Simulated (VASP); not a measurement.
# Lattice of FeSi2 (Linzhiite) across functionals and dispersion corrections, part 3 of 3

Aim: relax FeSi2 (Linzhiite) at several levels and hold each cell against experiment. LASPH is on for some levels and off for others; the table marks which. The start is a cell from a database of measured crystal structures.

VASP 6.6.1, plane waves and PAW; the level of theory is named at each step.

Still holding for the runs below: The k-mesh is coarse for a metal.

So far. Step 3 (Relaxation with LDA): It ends at 12.06 Å³/atom, -3.3 % from the start, with -0.10 GPa left. The conventional cell has a = 2.670 and c = 5.077 Å. Step 4 (Relaxation with PBE): It ends at 12.54 Å³/atom, +0.5 % from the start, with -0.02 GPa left. The conventional cell has a = 2.707 and c = 5.133 Å.

### 5. Relaxation with r2SCAN

This step: r2SCAN, spin-polarised from a ferromagnetic start (one magnetic atom a cell); plane waves and PAW (Fe, Si) (VASP 6.6.1).

r2SCAN adds the kinetic-energy density, costs more than a GGA and is run with LASPH.

INCAR

```
SYSTEM = FeSi2
PREC = Accurate
ENCUT = 520
EDIFF = 1E-06
NELM = 100
ISMEAR = -1
SIGMA = 0.05
LREAL = .FALSE.
ALGO = Normal
METAGGA = R2SCAN
LASPH = .TRUE.
NBANDS = 15
ISPIN = 2
MAGMOM = 3 0 0
LMAXMIX = 4
LORBIT = 11
LWAVE = .FALSE.
LCHARG = .FALSE.
KPAR = 2
IBRION = 2
NSW = 60
ISIF = 3
EDIFFG = -0.01
```

POSCAR

```
FeSi2
1.0
    2.6960000000      0.0000000000      0.0000000000
    0.0000000000      2.6960000000      0.0000000000
    0.0000000000      0.0000000000      5.1470000000
Fe Si
1 2
Direct
    0.5000000000      0.5000000000      0.0000000000
    0.0000000000      0.0000000000      0.2717000000
    0.0000000000      0.0000000000      0.7283000000
```

KPOINTS

```
Automatic mesh
0
Gamma
8 8 5
0 0 0
```

PAW data sets: Fe and Si (PBE family, release 64).

Run with:

```console
mpirun -np 2 vasp_std
```

Log:

```text
[banner, memory and clock lines left out]
running    2 mpi-ranks, on    1 nodes
[...]
[... a notice as in an earlier step ...]

 LDA part: xc-table for (None), standard interpolation
 POSCAR, INCAR and KPOINTS ok, starting setup
[...]
entering main loop
       N       E                     dE             d eps       ncg     rms          rms(c)
DAV:   1     0.449687124927E+02    0.44969E+02   -0.70632E+03  2708   0.108E+03
DAV:   2    -0.317227303947E+02   -0.76691E+02   -0.68353E+02  2819   0.206E+02
DAV:   3    -0.349036883044E+02   -0.31810E+01   -0.30926E+01  3663   0.464E+01
DAV:   4    -0.349612897871E+02   -0.57601E-01   -0.57529E-01  3074   0.596E+00
[...]
DAV:  15    -0.325568443753E+02   -0.34327E-05   -0.83525E-06  3366   0.389E-02    0.111E-02
DAV:  16    -0.325568464769E+02   -0.21016E-05   -0.14931E-06  2293   0.148E-02    0.442E-03
DAV:  17    -0.325568466581E+02   -0.18117E-06   -0.49605E-07  1574   0.815E-03
   1 F= -.32556847E+02 E0= -.32553339E+02  d E =-.325568E+02  mag=     0.1904
[... from here on, the cycles between the ionic steps are left out ...]
   2 F= -.32549222E+02 E0= -.32545818E+02  d E =0.762487E-02  mag=     0.1930
   3 F= -.32565709E+02 E0= -.32562238E+02  d E =-.886214E-02  mag=     0.1915
   4 F= -.32565709E+02 E0= -.32562239E+02  d E =-.886209E-02  mag=     0.1915
   5 F= -.32565689E+02 E0= -.32562221E+02  d E =-.884231E-02  mag=     0.1916
   6 F= -.32565896E+02 E0= -.32562461E+02  d E =-.207423E-03  mag=     0.1950
   7 F= -.32565900E+02 E0= -.32562471E+02  d E =-.210571E-03  mag=     0.1952
   8 F= -.32565793E+02 E0= -.32562372E+02  d E =0.106282E-03  mag=     0.1966
   9 F= -.32565930E+02 E0= -.32562503E+02  d E =-.305582E-04  mag=     0.1957
[...]
reached required accuracy - stopping structural energy minimisation
```

It took 8.6 min on 2 MPI ranks of Intel Xeon Platinum 8488C (Sapphire Rapids), shared host; peak memory 0.37 GiB; 17 min of CPU time.

OUTCAR, selected parts (step 5):

```text
  Total       -0.0047457     -0.0047457      0.0210074      0.0000000      0.0000000     -0.0000000
  in kB       -0.2065358     -0.2065358      0.9142474      0.0000000      0.0000000     -0.0000000
  external PRESSURE =       0.1670586 kB  Pullay stress =       0.0000000 kB

 POSITION                                       TOTAL-FORCE (eV/Angst)
 -----------------------------------------------------------------------------------
      1.34401      1.34401     -0.00000         0.000000     -0.000000      0.000000
     -0.00000      0.00000      1.37934         0.000000     -0.000000     -0.008929
     -0.00000      0.00000      3.71580        -0.000000      0.000000      0.008929
 -----------------------------------------------------------------------------------
    total drift:                               -0.000000     -0.000000     -0.000000

  FREE ENERGIE OF THE ION-ELECTRON SYSTEM (eV)
  ---------------------------------------------------
  free  energy   TOTEN  =       -32.5659300932 eV

  energy  without entropy=      -32.5590766355  energy(sigma->0) =      -32.56250336

 magnetization (x)
# of ion       s       p       d       tot
------------------------------------------
    1       -0.001  -0.007   0.233   0.225
    2       -0.002  -0.005   0.000  -0.007
    3       -0.002  -0.005   0.000  -0.007
--------------------------------------------------
tot         -0.004  -0.017   0.233   0.211

[... 2 parts as in an earlier step ...]

[... 2 further parts left out ...]
[key lines of the parts left out:]
E-fermi :  10.0830
```

The cell holds one magnetic atom, so no antiferromagnetic order fits into it. SCAN-type functionals tend to overstate the moments of itinerant magnets.

The steps of the relaxation:

| step | energy less that of the first step (eV) | largest force (eV/Å) | pressure (GPa) | volume (Å³) |
| --- | --- | --- | --- | --- |
| 1 | 0.0000 | 0.1885 | -3.60 | 37.41 |
| 2 | 0.0076 | 0.2375 | 5.64 | 35.91 |
| 3 | -0.0089 | 0.0190 | 0.11 | 36.77 |
| 4 | -0.0089 | 0.0155 | 0.11 | 36.75 |
| 5 | -0.0088 | 0.0091 | 0.30 | 36.73 |
| 6 | -0.0090 | 0.0059 | 0.23 | 36.77 |
| 7 | -0.0091 | 0.0073 | 0.40 | 36.77 |
| 8 | -0.0089 | 0.0115 | -0.44 | 36.91 |
| 9 | -0.0091 | 0.0089 | 0.02 | 36.81 |

| conventional cell, symmetrised | before | after | change |
| --- | --- | --- | --- |
| a (Å) | 2.696 | 2.688 | -0.3 % |
| b (Å) | 2.696 | 2.688 | -0.3 % |
| c (Å) | 5.147 | 5.095 | -1.0 % |
| volume (Å³/atom) | 12.47 | 12.27 | -1.6 % |

Final coordinates:

```xyz
3
Lattice="2.6880 0.0000 0.0000 0.0000 2.6880 0.0000 0.0000 0.0000 5.0951" Properties=species:S:1:pos:R:3 pbc="T T T"
Fe    1.3440    1.3440    0.0000
Si    0.0000    0.0000    1.3793
Si    0.0000    0.0000    3.7158
```

Spin moment in the PAW sphere by atom:

| atom | spin moment in the PAW sphere (μB) |
| --- | --- |
| Fe1 | 0.225 |
| Si2 | -0.007 |
| Si3 | -0.007 |

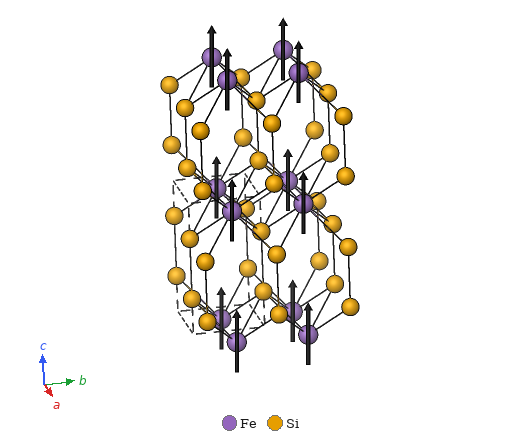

Spin moment in the PAW sphere as arrows, the longest 0.225 μB. Up and down stand for the sign. Arrows give size and sign along the axis of quantisation, drawn up and down the page. 2×2×2 cells are drawn. Some periodic images of atoms are drawn too.

It ends at 12.27 Å³/atom, -1.6 % from the start, with 0.02 GPa left. The conventional cell has a = 2.688 and c = 5.095 Å.

### 6. Relaxation with PBEsol + D3(BJ)

This step: PBEsol with D3(BJ), spin-polarised from a ferromagnetic start (one magnetic atom a cell); plane waves and PAW (Fe, Si) (VASP 6.6.1).

A dispersion term adds the long-range attraction that semilocal functionals lack. D3 with Becke-Johnson damping keeps a finite attraction at short range.

INCAR, as its differences from that of step 5:

```diff
@@ -9,4 +9,4 @@
 ALGO = Normal
-METAGGA = R2SCAN
-LASPH = .TRUE.
+GGA = PS
+IVDW = 12
 NBANDS = 15
```

POSCAR is that of step 5.

KPOINTS is that of step 5.

Run with:

```console
mpirun -np 2 vasp_std
```

Log:

```text
[banner, memory and clock lines left out]
running    2 mpi-ranks, on    1 nodes
[...]
[... a notice as in an earlier step ...]

 LDA part: xc-table for (Slater+PW92), standard interpolation
 POSCAR, INCAR and KPOINTS ok, starting setup
[...]
entering main loop
       N       E                     dE             d eps       ncg     rms          rms(c)
[... 17 cycles as in an earlier step ...]
   1 F= -.23099322E+02 E0= -.23094193E+02  d E =-.230993E+02  mag=     0.0004
[... from here on, the cycles between the ionic steps are left out ...]
   2 F= -.23059352E+02 E0= -.23054926E+02  d E =0.399700E-01  mag=     0.0000
   3 F= -.23146368E+02 E0= -.23141544E+02  d E =-.470457E-01  mag=    -0.0000
   4 F= -.23146374E+02 E0= -.23141557E+02  d E =-.470521E-01  mag=    -0.0000
   5 F= -.23147336E+02 E0= -.23142381E+02  d E =-.961751E-03  mag=     0.0000
   6 F= -.23147377E+02 E0= -.23142445E+02  d E =-.100249E-02  mag=    -0.0000
   7 F= -.23147435E+02 E0= -.23142429E+02  d E =-.584772E-04  mag=     0.0000
   8 F= -.23147453E+02 E0= -.23142472E+02  d E =-.762269E-04  mag=     0.0000
[...]
reached required accuracy - stopping structural energy minimisation
```

Wall time 2 min (2 MPI ranks); peak memory 0.38 GiB; 4 min of CPU time.

From OUTCAR (step 6):

```text
 Edisp (eV)   -1.21137

 Edisp (eV)   -1.21173

  Total      -0.01926    -0.01926    -0.00406    -0.00000     0.00000     0.00000
  in kB      -0.86344    -0.86344    -0.18176    -0.00000     0.00000     0.00000
  external pressure =       -0.64 kB  Pullay stress =        0.00 kB

 POSITION                                       TOTAL-FORCE (eV/Angst)
 -----------------------------------------------------------------------------------
      1.32727      1.32727      0.00000         0.000000      0.000000     -0.000000
      2.65454      0.00000      1.38229         0.000000     -0.000000     -0.005827
     -0.00000      0.00000      3.69073        -0.000000      0.000000      0.005827
 -----------------------------------------------------------------------------------
    total drift:                               -0.000000     -0.000000     -0.000000

  FREE ENERGIE OF THE ION-ELECTRON SYSTEM (eV)
  ---------------------------------------------------
  free  energy   TOTEN  =       -23.1474529306 eV

  energy  without entropy=      -23.1374919857  energy(sigma->0) =      -23.14247246

[... 3 parts as in an earlier step ...]

[... 2 further parts left out ...]
[key lines of the parts left out:]
E-fermi :  10.3360
```

Dispersion corrections of this kind ignore metallic screening and tend to overbind metals.

It ends at 11.92 Å³/atom, -4.4 % from the start, with -0.06 GPa left. The conventional cell has a = 2.655 and c = 5.073 Å. Against plain PBEsol, the dispersion term moves a by -1.0 % and c by -0.6 %.

### 7. The cells as a table

This step: relaxed cells at several levels; plane waves and PAW (VASP 6.6.1).

No new run; the numbers come from the runs before.

Lengths are those of the conventional cell; cost is the wall time of each run, as given at its step, times its ranks, without the set-up around it; LASPH differs between rows, which moves results and costs too. Results by level, by row:

| level | volume (Å³/atom) | change from the start (%) | a (Å) | c (Å) | largest site moment (μB) | cost (core minutes) | LASPH |
| --- | --- | --- | --- | --- | --- | --- | --- |
| PBEsol | 12.23 | -1.9 | 2.681 | 5.105 | 0 | 3.9 | off |
| LDA | 12.06 | -3.3 | 2.67 | 5.077 | 0 | 3.8 | off |
| PBE | 12.54 | 0.5 | 2.707 | 5.133 | 0 | 3.47 | off |
| r2SCAN | 12.27 | -1.6 | 2.688 | 5.095 | 0.225 | 17.1 | on |
| PBEsol + D3(BJ) | 11.92 | -4.4 | 2.655 | 5.073 | 0 | 4.04 | off |

### 8. What came out

| Quantity | Value |
| --- | --- |
| volume, PBEsol | 12.23 Å³/atom |
| volume, LDA | 12.06 Å³/atom |
| volume, PBE | 12.54 Å³/atom |
| volume, r2SCAN | 12.27 Å³/atom |
| volume, PBEsol + D3(BJ) | 11.92 Å³/atom |

What this shows: For FeSi2 (Linzhiite) the levels give volumes between 11.92 Å³/atom (PBEsol + D3(BJ)) and 12.54 Å³/atom (PBE), a spread of 5.2 %, while the cost of the finished runs spans a factor of 4.9. Against the volume of the start, a cell from experiment, PBE comes nearest (+0.5 %) and PBEsol + D3(BJ) lies farthest (-4.4 %); thermal expansion is in that cell alone. Within 2 % of it: PBEsol, PBE and r2SCAN. The costs hold the number of ionic steps as well as the price of the functional. SCAN-type functionals tend to overstate the moments of itinerant magnets. Against the listed lengths the levels give a from -1.5 % to +0.4 % and c from -1.4 % to -0.3 %. PBEsol, LDA, PBE and PBEsol + D3(BJ) ended without moments and the others with them, so the comparison mixes magnetic states. Adding D3(BJ) to PBEsol changes the volume by -2.6 % (a by -1.0 % and c by -0.6 %). Pairwise corrections of the D and TS kind ignore the screening in a metal, so they may overbind here. Within 0.02 Å all end in space group P4/mmm; the runs can't lower the symmetry of the start. The k-sampling is coarse for a metal, so the Fermi level, moments, pressures and the shape of the cell carry errors. Only the typed magnetic starts were tried, so the magnetic ground state may differ and with it the other results. LASPH is on for some levels and off for others, so differences between them are not the functional's alone. Each is a single relaxation on the plane waves of the start cell, so larger changes of volume carry a basis-set error that was not tested here. Zero-point and thermal expansion are not included.

[Lines on the potential files, build, host, timing and source positions are cut from VASP's logs without a mark.]

[Logs are printed without paths, hosts, clocks, repeated set-up lines and the standing remarks that a program may print on its own settings, such as how far it seeks lower states.]

[Hosts, paths, dates, database ids (printed as entryN), source tags and the programs' standing remarks are cut or masked in the printed files.]

[A measured line is paired with the nearest computed mode of its activity, which favours agreement.]

[In band tables of VASP the shares of atoms and orbitals are scaled to a sum of 1 inside the atoms' spheres.]
